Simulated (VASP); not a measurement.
# Electronic density of states of Ba

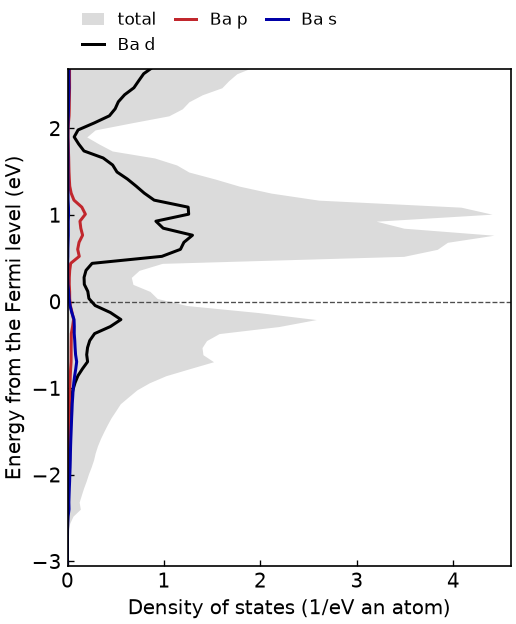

Barium (Ba), cubic, space group Im3̄m (No. 229); a = 5.025 Å. An LDA calculation with spin–orbit coupling by VASP (8 × 8 × 8 k-points). Zero is the Fermi level.

At the Fermi level there are 1.0 states per eV and atom. Free of electron–phonon enhancement, the electronic heat capacity that goes with it has γ = 2.4 mJ/(mol K²). From about −2.6 eV up to zero the filled states follow one another without a break and hold 2 electrons an atom. The run's other 8 electrons an atom lie deeper. What lies between the atoms' spheres is in the total alone.

Cost of the run (VASP, SCF and DOS, LDA, spin-orbit, Ba, 1 atom, k-mesh 8×8×8, cutoff 400 eV): 24 s of wall time on 2 MPI ranks of AMD EPYC 7R43 (Zen 3), shared host.
